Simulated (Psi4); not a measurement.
**SiH2Cl2 (dichlorosilane (DCS)) at B3LYP/pcseg-1**

We compute energy and gradient of SiH2Cl2 (dichlorosilane (DCS)). Input form: a Python script.

The calculation is run with Psi4 1.11.

1 further run of the same task is left out (set aside as unsound or not needed).

**Measured values to compare with.**

NIST CCCBDB quotes, for the gas: dipole moment 1.13 D.

The runs below are set against these values where they give the same quantity.

### 1 The structure to begin with

SiH2Cl2: 5 atoms, total charge 0, spin state singlet. SMILES: `Cl[SiH2]Cl`. The shape is that of a PBE0-D4/def2-TZVP optimisation.

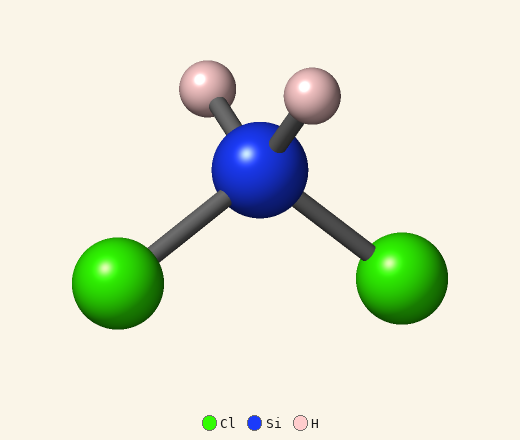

The structure, seen from a chosen angle (chlorine green, silicon blue, hydrogen pink).

### 2 Energy and gradient at B3LYP/pcseg-1

Input file cl2h2si.py:

```python
import psi4

psi4.set_memory(1600000000)
psi4.set_num_threads(1)
psi4.set_output_file('output.dat', False)

m = psi4.geometry("""
Cl
Si 1 2.040315
Cl 2 2.040214 1 110.1195
H 2 1.475546 3 108.49111 1 118.60252
H 2 1.475545 4 112.73729 3 -120.18519
units angstrom
symmetry c1
no_reorient
no_com
""")

options = {'basis': 'pcseg-1', 'puream': True, 'e_convergence': 1e-09, 'd_convergence': 1e-08, 'scf_type': 'pk', 'dft_radial_points': 99, 'dft_spherical_points': 590}
psi4.set_options(options)

energy_value, wavefunction = psi4.gradient('B3LYP', return_wfn=True)
psi4.oeprop(wavefunction, 'MAYER_INDICES', 'MULLIKEN_CHARGES', 'DIPOLE', title='B3LYP')
print('gradient / Eh bohr^-1')
print(energy_value.np.round(6))
print(f'energy = {wavefunction.energy():.10f} Eh')
for k, v in sorted(psi4.core.scalar_variables().items()):
    print(f'{k:45s} {v:18.10f}')
```

Launch:

```sh
$ python cl2h2si.py
```

output.dat:

```text
[...]
  Running in c1 symmetry.
[...]
  Nuclear repulsion =  191.963401925842277
[...]
  Multiplicity = 1
[...]
  Nalpha       = 25
  Nbeta        = 25
[...]
    Number of basis functions: 64
[...]
   @RKS iter   1: -1211.15079063102212   -5.45972e-02   3.87070e-03 DIIS/ADIIS
[...]
   @RKS iter   9: -1211.19336701914517   -5.45697e-12   5.21731e-09 DIIS
[...]
    Orbital Energies [Eh]
    ---------------------
    Doubly Occupied:
       1A   -101.517744     2A   -101.517737     3A    -66.196706
       4A     -9.461508     5A     -9.461500     6A     -7.227434
       7A     -7.227427     8A     -7.221068     9A     -7.221061
      10A     -7.220732    11A     -7.220725    12A     -5.363703
      13A     -3.727832    14A     -3.725857    15A     -3.723124
      16A     -0.861507    17A     -0.835837    18A     -0.562012
      19A     -0.428102    20A     -0.423821    21A     -0.422850
      22A     -0.354568    23A     -0.349412    24A     -0.339356
      25A     -0.329458
[...]
  @RKS Final Energy: -1211.19336701914517
   => Energetics <=
    Nuclear Repulsion Energy =            191.9634019258422768
    One-Electron Energy =               -2055.6036730712535245
    Two-Electron Energy =                 715.4892097169870340
    DFT Exchange-Correlation Energy =     -63.0423055907209786
    Empirical Dispersion Energy =           0.0000000000000000
    VV10 Nonlocal Energy =                  0.0000000000000000
    Total Energy =                      -1211.1933670191451711
[...]
  -Total Gradient:
     Atom            X                  Y                   Z
    ------   -----------------  -----------------  -----------------
       1       -0.000000893211    -0.000616962127     0.011925970802
       2        0.000003488187    -0.008656002658    -0.006018715463
       3       -0.000001460169     0.011024054404    -0.004692506578
       4        0.001366037454    -0.000878895586    -0.000609261524
       5       -0.001367172434    -0.000877355924    -0.000609098448
[...]
 Multipole Moments:
 ------------------------------------------------------------------------------------
     Multipole            Electronic (a.u.)      Nuclear  (a.u.)        Total (a.u.)
 ------------------------------------------------------------------------------------
 L = 1.  Multiply by 2.5417464519 to convert [e a0] to [Debye]
 Dipole X            :          0.0000673           -0.0000478            0.0000196
 Dipole Y            :         -2.5364585            3.0529969            0.5165384
 Dipole Z            :         -1.7721330            2.1331773            0.3610443
 Magnitude           :                                                    0.6302102
[...]
  Mulliken Charges: (a.u.)
   Center  Symbol    Alpha    Beta     Spin     Total
       1    CL     8.62567  8.62567  0.00000 -0.25133
       2    SI     6.67874  6.67874  0.00000  0.64251
       3    CL     8.62564  8.62564  0.00000 -0.25128
       4     H     0.53497  0.53497  0.00000 -0.06995
       5     H     0.53497  0.53497  0.00000 -0.06995
   Total alpha = 25.00000, Total beta = 25.00000, Total charge =  0.00000
  Mayer Bond Indices:
[...]
```

Standard output:

```text
gradient / Eh bohr^-1
[[-1.0000e-06 -6.1700e-04  1.1926e-02]
 [ 3.0000e-06 -8.6560e-03 -6.0190e-03]
 [-1.0000e-06  1.1024e-02 -4.6930e-03]
 [ 1.3660e-03 -8.7900e-04 -6.0900e-04]
 [-1.3670e-03 -8.7700e-04 -6.0900e-04]]
energy = -1211.1933670191 Eh
CURRENT ENERGY                                  -1211.1933670191
CURRENT REFERENCE ENERGY                        -1211.1933670191
DD SOLVATION ENERGY                                 0.0000000000
DFT FUNCTIONAL TOTAL ENERGY                     -1211.1933670191
DFT TOTAL ENERGY                                -1211.1933670191
DFT VV10 ENERGY                                     0.0000000000
DFT XC ENERGY                                     -63.0423055907
GRID ELECTRONS ALPHA                               24.9999994731
GRID ELECTRONS BETA                                24.9999994731
GRID ELECTRONS TOTAL                               49.9999989462
NUCLEAR REPULSION ENERGY                          191.9634019258
ONE-ELECTRON ENERGY                             -2055.6036730713
PCM POLARIZATION ENERGY                             0.0000000000
PE ENERGY                                           0.0000000000
SCF ITERATION ENERGY                            -1211.1933670191
SCF ITERATIONS                                      9.0000000000
SCF TOTAL ENERGY                                -1211.1933670191
TWO-ELECTRON ENERGY                               715.4892097170
XC GRID RADIAL POINTS                              99.0000000000
XC GRID SPHERICAL POINTS                          590.0000000000
XC GRID TOTAL POINTS                           277170.0000000000
```

Wall time 6.6 s (1 thread of Intel Xeon 6975P-C (Granite Rapids), shared host); peak memory 0.67 GiB.

### 3 What came out

At B3LYP/pcseg-1:

| quantity | value |
| --- | --- |
| total energy | -1211.19337 Eh |
| dipole moment | 1.60 D |
| HOMO energy | -8.96 eV |
| LUMO energy | -0.28 eV |
| HOMO–LUMO gap | 8.68 eV |
| largest force on an atom | 0.616 eV/Å |

The largest force is 0.62 eV/Å: the shape isn't a stationary point for this species at this level. Experiment gives 1.13 D for the dipole moment (NIST CCCBDB), so the computed value is 0.47 D (42 %) too high.
